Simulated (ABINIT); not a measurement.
## Rb: optical-spectrum calculation (part 1 of 2)

The run: optical-spectrum calculation of Rb (Im-3m, 1 atom in the cell). Method and program: Kohn-Sham DFT of a periodic cell, LDA, PseudoDojo NC SR LDA v0.4.1 standard, no spin polarisation (ABINIT 10.8.3).

The structure derives from an entry of the Crystallography Open Database.

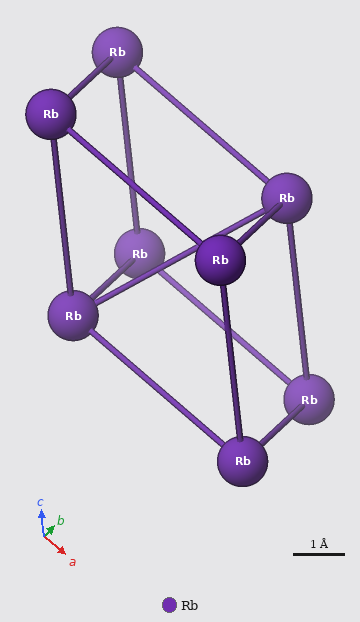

**Figure 1.** The structure (ball-and-stick view of the cell of the calculation, seen slightly off an axis). An atom can appear more than once, as a periodic image. Near neighbours in the periodic cell (some may lie outside the picture): Rb has 8 Rb at 4.85 Å.

**Input**
```
ndtset 3

pp_dirpath "./"
pseudos "Rb.upf"

acell 9.1728674028 9.1728674028 9.1728674028
rprim
    -0.5773502692     0.5773502692     0.5773502692
     0.5773502692    -0.5773502692     0.5773502692
     0.5773502692     0.5773502692    -0.5773502692
ntypat 1
znucl 37
natom 1
typat 1
xred
            0.0            0.0            0.0

ecut 18.0

ngkpt 10 10 10
nshiftk 2
shiftk
     0.2500000000     0.2500000000     0.2500000000
    -0.2500000000    -0.2500000000    -0.2500000000
istwfk *1

ixc 7

occopt 3
tsmear 0.136 eV

nstep 80

iomode 3
prteig 0
prtebands 0

nband1 9
tolvrs1 1.0e-12
prtden1 1
prtwf1 0
kptopt1 1

iscf2 -3
getden2 1
nband2 20
nbdbuf2 4
tolwfr2 1.0e-12
nstep2 120
prtden2 0
kptopt2 1

optdriver3 8
wfk_task3 "wfk_optics_fullbz"
getwfk3 2
nband3 16
kptopt3 1
prtevk3 1
inclvkb3 2
```

**File optic.abi**
```
&FILES
 ddkfile_1 = 'runo_DS3_1_EVK.nc',
 ddkfile_2 = 'runo_DS3_2_EVK.nc',
 ddkfile_3 = 'runo_DS3_3_EVK.nc',
 wfkfile = 'runo_DS3_WFK.nc'
/
&PARAMETERS
 broadening = 0.001837,
 domega = 0.002,
 maxomega = 0.8,
 scissor = 0.000000,
 tolerance = 0.002
/
&COMPUTATIONS
 num_lin_comp = 1,
 lin_comp = 11,
 num_nonlin_comp = 0
/
```

Run on 1 thread of Intel Xeon (Granite Rapids), 32 GiB of memory available, shared host.

Run as:
```bash
abinit run.abi > log 2>&1
optic optic.abi > optic.log 2>&1
```

**Log**
```
.Version 10.8.3 of ABINIT
 DATASET    1 : space group Im -3 m (#229); Bravais cI (body-center cubic)
================================================================================
 Values of the parameters that define the memory need for DATASET  1.
     intxc =       0    ionmov =       0      iscf =       7    lmnmax =       6
     lnmax =       6     mgfft =      36  mpssoang =       3    mqgrid =    3001
     natom =       1  nloc_mem =       1    nspden =       1   nspinor =       1
    nsppol =       1      nsym =      48    n1xccc =    2501    ntypat =       1
    occopt =       3   xclevel =       1
       mpw =        2190          nfft =       46656          nkpt =          70
================================================================================
================================================================================

 DATASET    2 : space group Im -3 m (#229); Bravais cI (body-center cubic)
================================================================================
 Values of the parameters that define the memory need for DATASET  2.
     intxc =       0    ionmov =       0      iscf =      -3    lmnmax =       6
     lnmax =       6     mgfft =      36  mpssoang =       3    mqgrid =    3001
     natom =       1  nloc_mem =       1    nspden =       1   nspinor =       1
    nsppol =       1      nsym =      48    n1xccc =    2501    ntypat =       1
    occopt =       3   xclevel =       1
       mpw =        2190          nfft =       46656          nkpt =          70
================================================================================
================================================================================

 DATASET    3 : space group Im -3 m (#229); Bravais cI (body-center cubic)
================================================================================
 Values of the parameters that define the memory need for DATASET  3.
     intxc =       0    ionmov =       0      iscf =       7    lmnmax =       6
     lnmax =       6     mgfft =      36  mpssoang =       3    mqgrid =    3001
     natom =       1  nloc_mem =       1    nspden =       1   nspinor =       1
    nsppol =       1      nsym =      48    n1xccc =    2501    ntypat =       1
    occopt =       3   xclevel =       1
       mpw =        2190          nfft =       46656          nkpt =          70
================================================================================
================================================================================

--------------------------------------------------------------------------------
------------- Echo of variables that govern the present computation ------------
--------------------------------------------------------------------------------
 -outvars: echo values of preprocessed input variables --------
            acell      9.1728674028E+00  9.1728674028E+00  9.1728674028E+00 Bohr
              amu      8.54678000E+01
             ecut      1.80000000E+01 Hartree
           getden1          0
           getden2          1
           getden3          0
           getwfk1          0
           getwfk2          0
           getwfk3          2
             iscf1          7
             iscf2         -3
             iscf3          7
              ixc           7
           jdtset        1    2    3
                       outvar_i_n : Printing only first  50 k-points.
         kptrlatt       10    0   10      0   10   10    -10  -10    0
          kptrlen      1.05919149E+02
            natom           1
            nband1          9
            nband2         20
            nband3         16
           nbdbuf1          0
           nbdbuf2          4
           nbdbuf3          0
           ndtset           3
            ngfft          36      36      36
             nkpt          70
            nstep1         80
            nstep2        120
            nstep3         80
             nsym          48
           ntypat           1
                       prtocc : prtvol=0, do not print more k-points.
                       prtocc : prtvol=0, do not print more k-points.
                       prtocc : prtvol=0, do not print more k-points.
           occopt           3
        optdriver1          0
        optdriver2          0
        optdriver3          8
           prtden1          1
           prtden2          0
           prtden3          1
        prtebands           0
           prteig           0
           prtevk1          0
           prtevk2          0
           prtevk3          1
            prtwf1          0
            prtwf2          1
            prtwf3          1
            rprim     -5.7735026920E-01  5.7735026920E-01  5.7735026920E-01
                       5.7735026920E-01 -5.7735026920E-01  5.7735026920E-01
                       5.7735026920E-01  5.7735026920E-01 -5.7735026920E-01
           shiftk      5.00000000E-01  5.00000000E-01 -5.00000000E-01
          spgroup         229
           tolvrs1     1.00000000E-12
           tolvrs2     0.00000000E+00
           tolvrs3     0.00000000E+00
           tolwfr1     0.00000000E+00
           tolwfr2     1.00000000E-12
           tolwfr3     0.00000000E+00
           tsmear      4.99790782E-03 Hartree
            typat      1
         wfk_task1          0
         wfk_task2          0
         wfk_task3          7
                       outvars : Printing only first  50 k-points.
            znucl       37.00000

================================================================================

 chkinp: Checking input parameters for consistency, jdtset=   1.

 chkinp: Checking input parameters for consistency, jdtset=   2.

 chkinp: Checking input parameters for consistency, jdtset=   3.

================================================================================
== DATASET  1 ==================================================================

--- !DatasetInfo
iteration_state: {dtset: 1, }
dimensions: {natom: 1, nkpt: 70, mband: 9, nsppol: 1, nspinor: 1, nspden: 1, mpw: 2190, }
cutoff_energies: {ecut:  18.0, pawecutdg:  -1.0, }
electrons: {nelect:   9.00000000E+00, charge:   0.00000000E+00, occopt:   3.00000000E+00, tsmear:   4.99790782E-03, }
meta: {optdriver: 0, ionmov: 0, optcell: 0, iscf: 7, paral_kgb: 0, }
...

 Exchange-correlation functional for the present dataset will be:
  LDA: Perdew-Wang 92 LSD fit to Ceperley-Alder data - ixc=7
  J.P.Perdew and Y.Wang, PRB 45, 13244 (1992)

 Real(R)+Recip(G) space primitive vectors, cartesian coordinates (Bohr,Bohr^-1):
 R(1)= -5.2959575  5.2959575  5.2959575  G(1)=  0.0000000  0.0944116  0.0944116
 R(2)=  5.2959575 -5.2959575  5.2959575  G(2)=  0.0944116  0.0000000  0.0944116
 R(3)=  5.2959575  5.2959575 -5.2959575  G(3)=  0.0944116  0.0944116  0.0000000
 Unit cell volume ucvol=  5.9414638E+02 bohr^3
 Angles (23,13,12)=  1.09471221E+02  1.09471221E+02  1.09471221E+02 degrees

 getcut: wavevector=  0.0000  0.0000  0.0000  ngfft=  36  36  36
         ecut(hartree)=     18.000   => boxcut(ratio)=   2.05493

--- Pseudopotential description ------------------------------------------------
- pspini: atom type   1  psp file is ./Rb.upf
  37.00000   9.00000  180309                  znucl, zion, pspdat
12 -1012 2 -1 2226                            pspcod,pspxc,lmax,lloc,mmax
     nproj     2     2     2

   3.09878593E+02                                ecore*ucvol(ha*bohr**3)
--------------------------------------------------------------------------------

================================================================================

--- !BeginCycle
iteration_state: {dtset: 1, }
solver: {iscf: 7, nstep: 80, nline: 4, wfoptalg: 0, }
tolerances: {tolvrs: 1.00E-12, }
...

     iter   Etot(hartree)      deltaE(h)  residm     vres2
 ETOT  1  -27.103307602993    -2.710E+01 2.751E-02 2.019E-01
 ETOT  2  -27.107468447492    -4.161E-03 2.108E-03 3.440E-02
 ETOT  3  -27.107473782869    -5.335E-06 4.910E-04 4.054E-03
 ETOT  4  -27.107475242889    -1.460E-06 5.536E-04 1.293E-04
 ETOT  5  -27.107475286158    -4.327E-08 4.973E-04 5.061E-06
 ETOT  6  -27.107475287786    -1.628E-09 6.210E-04 5.481E-08
 ETOT  7  -27.107475287788    -1.194E-12 3.481E-04 9.749E-09
 ETOT  8  -27.107475287789    -1.723E-12 1.106E-04 7.407E-10
 ETOT  9  -27.107475287790    -4.228E-13 2.002E-04 7.091E-13

 At SCF step    9       vres2   =  7.09E-13 < tolvrs=  1.00E-12 =>converged.

 Cartesian components of stress tensor (hartree/bohr^3)
  sigma(1 1)=  2.97777087E-05  sigma(3 2)=  0.00000000E+00
  sigma(2 2)=  2.97777087E-05  sigma(3 1)=  0.00000000E+00
  sigma(3 3)=  2.97777087E-05  sigma(2 1)=  0.00000000E+00
```
